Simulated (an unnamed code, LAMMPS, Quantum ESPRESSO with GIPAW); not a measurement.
# NMR parameters of a model of phosphosilicate glass, P2Si4Ca2Na4O17, part 3 of 3

LAMMPS, the unnamed code and Quantum ESPRESSO with GIPAW; PBE.

So far. Step 3 (Field gradients): The largest coupling is 8.6 MHz, on O20 (bridging P-O-Si).

## (5) Magnetic response

Level of this step: DFT, PBE, plane-wave PAW (pslibrary 1.0.0 recipes), scalar-relativistic, GIPAW shieldings (Quantum ESPRESSO with GIPAW).

A weak, long-wave magnetic field induces currents, and the field that they make at each nucleus is its shielding.

Input file nmr.in:

```
&inputgipaw
  job = 'nmr'
  prefix = 'x'
  tmp_dir = './tmp/'
  restart_mode = 'from_scratch'
  verbosity = 'low'
  q_gipaw = 0.01
  spline_ps = .true.
  conv_threshold = 1.0d-12
  use_nmr_macroscopic_shape = .false.
  pawproj(1) = .true.
  pawproj(2) = .true.
  pawproj(3) = .true.
  pawproj(4) = .true.
  pawproj(5) = .true.
/
```

Command:

```bash
> mpirun -np 4 gipaw.x -in nmr.in > nmr.out
```

Output:

```text
[banner, memory and clock lines left out]
[a note of our patched build left out]

     Parallelizing q-star over 1 images

     IMPORTANT: XC functional enforced from input :
     Exchange-correlation= PBE
                           (   1   4   3   4   0   0   0)
     Any further DFT definition will be discarded
     Please, verify this is what you really want

     Check: negative core charge=   -0.000001
[...]
projs nearly linearly dependent: l=0  n1,n2= 1, 2  s=  0.99170024
[...]
alpha_pv=    100.9550 eV

     spline_ps is .false., expect some extrapolation errors

     q-space interpolation up to    84.00 Rydberg

     GIPAW job: nmr
     NMR macroscopic correction: no
[...]
Computing the magnetic susceptibility     isolve=0    ethr=  0.1000E-11
     Starting from scratch
     k-point #    1 of     4      pool #  1
[...]
End of magnetic susceptibility calculation

     f-sum rule (1st term):
          -166.8310         -0.0036         -0.0086
            -0.0030       -166.8005          0.0081
            -0.0091          0.0081       -166.8489

     f-sum rule (2nd term):
            -5.1280         -0.0004          0.0083
            -0.0005         -5.1622         -0.0076
             0.0087         -0.0074         -5.1346

     f-sum rule (should be  -171.9774):
          -171.9590         -0.0040         -0.0004
            -0.0034       -171.9627          0.0005
            -0.0003          0.0007       -171.9835

[... susceptibilities left out ...]
     Contributions to the NMR chemical shifts: -------------------------------

     Macroscopic shape contribution in ppm:                    0.00
             0.0000          0.0000          0.0000
             0.0000          0.0000          0.0000
             0.0000          0.0000          0.0000

     Core contribution in ppm:

     Atom  1  P   pos: (  0.190480  0.476124  0.171386)  core sigma:         908.79
     Atom  2  P   pos: (  0.570249 -0.001937  0.320059)  core sigma:         908.79
     Atom  3  Si  pos: (  0.949666  0.941473  0.848258)  core sigma:         837.79
     Atom  4  Si  pos: (  0.370925 -0.001644  0.963413)  core sigma:         837.79
     Atom  5  Si  pos: (  0.913917  0.493867  0.879723)  core sigma:         837.79
     Atom  6  Si  pos: (  0.475536  0.418196  0.879678)  core sigma:         837.79
     Atom  7  Ca  pos: (  0.246600  0.247922  0.568204)  core sigma:        1265.05
     Atom  8  Ca  pos: (  0.207211  0.761492  0.596013)  core sigma:        1265.05
     Atom  9  Na  pos: (  0.772087  0.182318  0.628390)  core sigma:         377.27
     Atom 10  Na  pos: ( -0.117196  1.132563  0.176130)  core sigma:         377.27
     Atom 11  Na  pos: (  0.635032  0.556432  0.233513)  core sigma:         377.27
     Atom 12  Na  pos: (  0.619620  0.797824  0.691543)  core sigma:         377.27
     Atom 13  O   pos: (  0.424158  0.502198  0.683621)  core sigma:         271.07
     Atom 14  O   pos: (  0.799808  0.003375  0.886693)  core sigma:         271.07
     Atom 15  O   pos: (  0.671727  0.183744  0.323756)  core sigma:         271.07
     Atom 16  O   pos: (  0.180207  0.291394  0.265280)  core sigma:         271.07
     Atom 17  O   pos: ( -0.000092  0.425485  0.710695)  core sigma:         271.07
[...]
Atom 29  O   pos: (  0.145730  0.013756  0.995894)  core sigma:         271.07

     Bare contribution in ppm:

     Atom  1  P   pos: (  0.190480  0.476124  0.171386)  bare sigma:         -38.72
[...]
Atom  2  P   pos: (  0.570249 -0.001937  0.320059)  bare sigma:         -40.37
[...]
Atom  3  Si  pos: (  0.949666  0.941473  0.848258)  bare sigma:         -27.04
[...]
Atom  4  Si  pos: (  0.370925 -0.001644  0.963413)  bare sigma:         -25.98
[...]
Atom  5  Si  pos: (  0.913917  0.493867  0.879723)  bare sigma:         -25.70
[...]
Atom  5  Si  pos: (  0.913917  0.493867  0.879723)  Total sigma:         431.07
[...]
Si      5    anisotropy:    124.47    eta:    0.2294
[...]
Atom  6  Si  pos: (  0.475536  0.418196  0.879678)  Total sigma:         427.03
[...]
Si      6    anisotropy:    103.64    eta:    0.0886
[...]
Atom  7  Ca  pos: (  0.246600  0.247922  0.568204)  Total sigma:        1073.23
[...]
Ca      7    anisotropy:    -79.12    eta:    0.4777
[...]
Atom  8  Ca  pos: (  0.207211  0.761492  0.596013)  Total sigma:        1107.86
[...]
Ca      8    anisotropy:     86.14    eta:    0.7524
[...]
Atom  9  Na  pos: (  0.772087  0.182318  0.628390)  Total sigma:         534.41
[...]
Na      9    anisotropy:    -41.22    eta:    0.9522
[...]
Atom 10  Na  pos: ( -0.117196  1.132563  0.176130)  Total sigma:         545.54
[...]
Na     10    anisotropy:    -30.78    eta:    0.9990
[...]
Atom 11  Na  pos: (  0.635032  0.556432  0.233513)  Total sigma:         571.73
[...]
Na     11    anisotropy:     33.94    eta:    0.2685
[...]
Atom 12  Na  pos: (  0.619620  0.797824  0.691543)  Total sigma:         538.55
[...]
Na     12    anisotropy:    -18.84    eta:    0.5722
[...]
Atom 13  O   pos: (  0.424158  0.502198  0.683621)  Total sigma:         150.15
[...]
O      13    anisotropy:    -38.37    eta:    0.4222
[...]
Atom 14  O   pos: (  0.799808  0.003375  0.886693)  Total sigma:         190.49
[...]
O      14    anisotropy:     68.13    eta:    0.1144
[...]
Atom 15  O   pos: (  0.671727  0.183744  0.323756)  Total sigma:         166.16
[...]
O      15    anisotropy:     88.62    eta:    0.2259
[...]
Atom 16  O   pos: (  0.180207  0.291394  0.265280)  Total sigma:         119.51
[...]
O      16    anisotropy:     83.21    eta:    0.2291
[...]
Atom 17  O   pos: ( -0.000092  0.425485  0.710695)  Total sigma:         180.37
[...]
O      17    anisotropy:     81.95    eta:    0.0919
[...]
Atom 18  O   pos: (  0.659496  0.855751  0.345865)  Total sigma:         165.64
[...]
O      18    anisotropy:     90.62    eta:    0.1917
[...]
Atom 19  O   pos: (  0.429318 -0.009678  0.477624)  Total sigma:         104.14
[...]
O      19    anisotropy:     80.32    eta:    0.2767
[...]
Atom 20  O   pos: (  0.460465 -0.018340  0.134637)  Total sigma:         178.35
[...]
O      20    anisotropy:    102.31    eta:    0.0347
[...]
Atom 21  O   pos: (  0.070234  0.007460  0.629814)  Total sigma:          93.77
[...]
O      21    anisotropy:     70.54    eta:    0.4873
[...]
Atom 22  O   pos: (  0.364255  0.483878  0.036546)  Total sigma:         163.00
[...]
O      22    anisotropy:    106.44    eta:    0.0853
[...]
Atom 23  O   pos: (  0.206432  0.636325  0.300419)  Total sigma:         134.72
[...]
O      23    anisotropy:    121.88    eta:    0.0702
[...]
Atom 24  O   pos: (  0.693780  0.456651  0.932215)  Total sigma:         197.32
[...]
O      24    anisotropy:     87.78    eta:    0.2388
[...]
Atom 25  O   pos: (  0.009892  0.490403  0.049879)  Total sigma:         167.48
[...]
O      25    anisotropy:    111.47    eta:    0.1628
[...]
Atom 26  O   pos: (  0.933483  0.710667  0.832254)  Total sigma:         180.99
[...]
O      26    anisotropy:     70.15    eta:    0.0576
[...]
Atom 27  O   pos: (  0.428358  0.198540  0.863367)  Total sigma:         181.49
[...]
O      27    anisotropy:     59.76    eta:    0.2212
[...]
Atom 28  O   pos: (  0.365568  0.850489  0.847650)  Total sigma:         140.91
[...]
O      28    anisotropy:     80.46    eta:    0.4651
[...]
Atom 29  O   pos: (  0.145730  0.013756  0.995894)  Total sigma:         185.51
[...]
O      29    anisotropy:     54.68    eta:    0.2755
[...]
```

This build of gipaw.x prints that it isn't audited and that its numbers are no references by themselves.

The f-sum rule, a check on cutoff and mesh, is missed by at most 0.018 electrons on its diagonal, or 6.3e-4 an atom.

## (6) Sites, surroundings and shifts

A spectrum shows classes of sites and no single atoms, so each atom is labelled by its neighbours.

To turn shieldings into shifts, lines fitted to measured solids are used. 29Si: δ = (307.6 − σ) / 1.246, zero at TMS, fitted to 11 measured sites in Al2Si2O5(OH)4, Al2SiO5, BaSiO3, Li2Si2O5, LiAlSi2O6, Mg3Si4O10(OH)2, Na2Si2O5, SiO2 and SrLi2SiO4 and others, with a scatter of 1.4 ppm (standard error over the points kept); 31P: δ = (280.8 − σ) / 1.327, zero at 85 % H3PO4, fitted to 6 measured sites in AlPO4, BPO4, CaHPO4·2H2O, GaPO4, Li3PO4 and NH4H2PO4, with a scatter of 0.93 ppm (standard error over the points kept). Those crystals were relaxed in atoms and cell by the unnamed code on the PAW set used for this model (soft_1). The σ that goes into the lines is σ_iso plus the shape term of a spherical sample, 7.2 ppm here. No line is used for 43Ca: fewer than four measured compounds were at hand. The silicon line rests on four-coordinate oxides alone.

The shieldings hold no macroscopic shape term. Neighbours count within bond cut-offs, each next neighbour once, also across a shared edge; Qn counts bridges to any network cation, and angles are those at anions between two network cations; modifiers count anions within a fixed reach (Li 2.6, Na and Ca 3.0, Sr 3.2, Ba 3.4, K 3.45 Å to O), and bonds to H stay out of an anion's mean; (×n) marks like atoms. Qn is a tetrahedron with n bridging anions; a number in brackets is a coordination number. C_Q is for 23Na, 17O and 43Ca.

```tsv
atom	surroundings	further	mean bond (Å)	bridge angle (°)	σ_iso (ppm)	span (ppm)	δ_iso (ppm)	C_Q (MHz)	η_Q
P1	Q2	next 2 Si	1.557	149	304.2	199.4	-23.1	-	-
P2	Q1	next 1 Si	1.555	172	279.8	121.2	-4.7	-	-
Si3	Q2	next 2 Si	1.642	143	399.8	162.9	-79.8	-	-
Si4	Q3	next 1 P, 2 Si	1.640	148	431.0	122.3	-104.9	-	-
Si5	Q3	next 1 P, 2 Si	1.642	155	431.1	134.0	-104.9	-	-
Si6	Q3	next 1 P, 2 Si	1.650	151	427.0	106.7	-101.7	-	-
Ca7	Ca[6]	-	2.392	-	1073	92	-	2.58	0.53
Ca8	Ca[6]	-	2.427	-	1108	108	-	3.44	0.79
Na9	Na[4]	-	2.411	-	534.4	54.3	-	-4.80	0.99
Na10	Na[6]	-	2.529	-	545.5	41.0	-	4.02	0.96
Na11	Na[4]	-	2.565	-	571.7	37.0	-	-3.89	0.22
Na12	Na[6]	-	2.531	-	538.6	22.4	-	-2.99	0.90
O13	non-bridging Si-O	near 2 Ca, 1 Na	1.604	-	150.2	43.8	-	-3.41	0.21
O14	non-bridging Si-O	near 3 Na	1.581	-	190.5	70.7	-	-2.12	0.50
O15	non-bridging P-O	near 3 Na	1.547	-	166.2	95.3	-	-5.65	0.04
O16	non-bridging P-O	near 1 Ca, 1 Na	1.517	-	119.5	89.6	-	-5.44	0.12
O17	non-bridging Si-O	near 1 Ca, 1 Na	1.590	-	180.4	84.5	-	-3.39	0.29
O18	non-bridging P-O	near 3 Na	1.545	-	165.6	96.4	-	-5.52	0.05
O19	non-bridging P-O	near 2 Ca, 1 Na	1.547	-	104.1	87.7	-	-5.14	0.11
O20	bridging P-O-Si	-	1.603	172	178.3	103.5	-	-8.59	0.03
O21	non-bridging Si-O	near 2 Ca, 1 Na	1.624	-	93.8	82.0	-	-2.64	0.22
O22	bridging P-O-Si	near 1 Na	1.647	149	163.0	109.5	-	-8.26	0.29
O23	non-bridging P-O	near 1 Ca	1.509	-	134.7	124.7	-	-5.58	0.21
O24	bridging Si-O-Si	near 1 Na	1.671	153	197.3	94.8	-	-6.46	0.23
O25	bridging P-O-Si	near 1 Na	1.634	149	167.5	117.5	-	-7.97	0.24
O26	bridging Si-O-Si	near 1 Ca, 1 Na	1.662	164	181.0	71.5	-	-5.64	0.08
O27	bridging Si-O-Si	near 1 Ca	1.668	150	181.5	64.2	-	-5.92	0.21
O28	non-bridging Si-O	near 1 Ca, 1 Na	1.577	-	140.9	92.9	-	-3.35	0.22
O29	bridging Si-O-Si	near 1 Na	1.668	123	185.5	59.7	-	-4.95	0.49
```

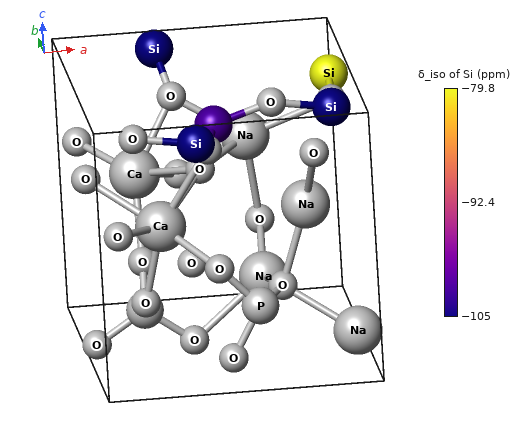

The Si atoms coloured by δ_iso. Bonds to atoms that aren't drawn are left out. Some periodic images of atoms are drawn too.

Gathered by surroundings (P_Q = |C_Q| (1 + η²/3)^½):

```tsv
nucleus	surroundings	atoms	scale	mean (ppm)	range (ppm)	mean P_Q (MHz)
29Si	Q2	1	δ_iso	-79.8	-	-
29Si	Q3	3	δ_iso	-103.8	-104.9 to -101.7	-
31P	Q1	1	δ_iso	-4.7	-	-
31P	Q2	1	δ_iso	-23.1	-	-
23Na	Na[6]	2	σ_iso	542.0	538.6 to 545.5	3.99
23Na	Na[4]	2	σ_iso	553.1	534.4 to 571.7	4.73
17O	non-bridging P-O	5	σ_iso	138.0	104.1 to 166.2	5.48
17O	non-bridging Si-O	5	σ_iso	151.1	93.8 to 190.5	3.02
17O	bridging P-O-Si	3	σ_iso	169.6	163.0 to 178.3	8.34
17O	bridging Si-O-Si	4	σ_iso	186.3	181.0 to 197.3	5.82
43Ca	Ca[6]	2	σ_iso	1091	1073 to 1108	3.24
```

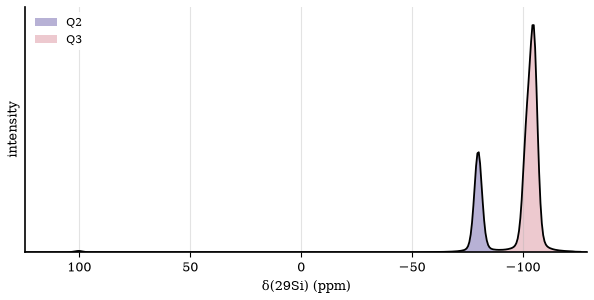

Simulated spectrum: 29Si MAS at 25 kHz, 16.4 T (138.8 MHz), lines broadened by 4 ppm; rigid lattice, with dipolar and J couplings left out. Well-separated maxima, weaker and overlapping ones left out (ppm: height): -80.1: 0.44, -104.9: 1.00. Spinning sidebands lie 180 ppm apart.

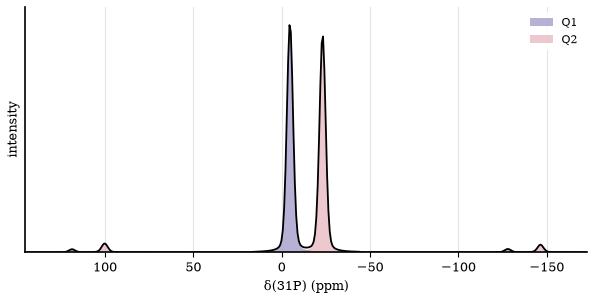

Simulated spectrum: 31P MAS at 15 kHz, 7.05 T (121.6 MHz), lines broadened by 4 ppm; rigid lattice, with dipolar and J couplings left out. Well-separated maxima, weaker and overlapping ones left out (ppm: height): -4: 1.00, -23: 0.95. Spinning sidebands lie 123 ppm apart.

## (7) Beside measured glasses

The compositions differ from the model's, so these are comparisons of like units and no test of the model as a whole.

```tsv
nucleus	unit	quantity	model, mean	atoms	measured	in	source
29Si	Q2	δ_iso	-79.8 ppm	1	-83 ppm	CaO–SiO2−(P2O5) glasses	“Local structures of mesoporous bioactive glasses and their surface alterations in vitro: inferences from solid-state nuclear magnetic resonance” (2012; pmc:3270387), quoting earlier work
29Si	Q3	δ_iso	-103.8 ppm	3	-90 ppm	CaO–SiO2−(P2O5) glasses	“Local structures of mesoporous bioactive glasses and their surface alterations in vitro: inferences from solid-state nuclear magnetic resonance” (2012; pmc:3270387), quoting earlier work
```

## (8) What came out

- non-bridging anions per network cation: 1.67
- 29Si in Q2: 1 atom, mean δ_iso -79.8 ppm
- 29Si in Q3: 3 atoms, mean δ_iso -103.8 ppm
- 31P in Q1: 1 atom, mean δ_iso -4.7 ppm
- 31P in Q2: 1 atom, mean δ_iso -23.1 ppm
- 23Na, Na with 6 neighbours: 2 atoms, mean σ_iso 542.0 ppm, mean P_Q 3.99 MHz
- 23Na, Na with 4 neighbours: 2 atoms, mean σ_iso 553.1 ppm, mean P_Q 4.73 MHz
- 17O, non-bridging P-O: 5 atoms, mean σ_iso 138.0 ppm, mean P_Q 5.48 MHz
- 17O, non-bridging Si-O: 5 atoms, mean σ_iso 151.1 ppm, mean P_Q 3.02 MHz
- 17O, bridging P-O-Si: 3 atoms, mean σ_iso 169.6 ppm, mean P_Q 8.34 MHz
- 17O, bridging Si-O-Si: 4 atoms, mean σ_iso 186.3 ppm, mean P_Q 5.82 MHz
- 43Ca, Ca with 6 neighbours: 2 atoms, mean σ_iso 1091 ppm, mean P_Q 3.24 MHz

The 29 atoms fall into 11 classes of surroundings; 29Si covers δ_iso -104.9 to -79.8 ppm over Q2 and Q3. The mean 29Si shift falls with the number of bridging anions, by 24 ppm per bridge from Q2 to Q3, the order on which Qn assignments rest, though with so few atoms angles weigh in as well. The mean 31P shift falls with the number of bridging anions, by 18 ppm per bridge from Q1 to Q2, the order on which Qn assignments rest, though with so few atoms angles weigh in as well. Non-bridging oxygens have smaller couplings than bridging ones (mean P_Q 4.3 against 6.9 MHz), as their bonds to the modifiers are more ionic. The cell grew by 3.2 % in volume. Of the shifts compared, 29Si in Q3 lies farthest from the measured value, by 13.8 ppm, and 29Si in Q2 nearest, by 3.2 ppm. The shares of structural units belong to this one small cell, cooled at 10 K/ps, and are not those of a real glass; strain and the lack of motion tend to raise C_Q of tetrahedral and modifier sites. In tests on four oxide crystals this set-up gave field gradients 4 to 9 % above those of a second PAW code at oxygen, and 6 % below at Al in corundum. Semilocal functionals place the empty d states of Ca too low, which deshields neighbouring O and F too much. The k mesh (2×2×2, shifted) is coarse and was not converged for this cell.

[Banner, clock, file and message-heading lines were taken out of the pw.x and gipaw.x logs.]

[Logs are printed without paths, hosts, clocks, repeated set-up lines and the standing remarks that a program may print on its own settings, such as how far it seeks lower states.]

[Hosts, paths, dates, database ids (printed as entryN), source tags and the programs' standing remarks are cut or masked in the printed files.]

[Where a shifted k mesh is named, it is that of the shielding runs; field gradients and relaxations by the unnamed code can have run on the unshifted mesh.]

[This study's Quantum ESPRESSO runs used a patched development version (8.0dev).]
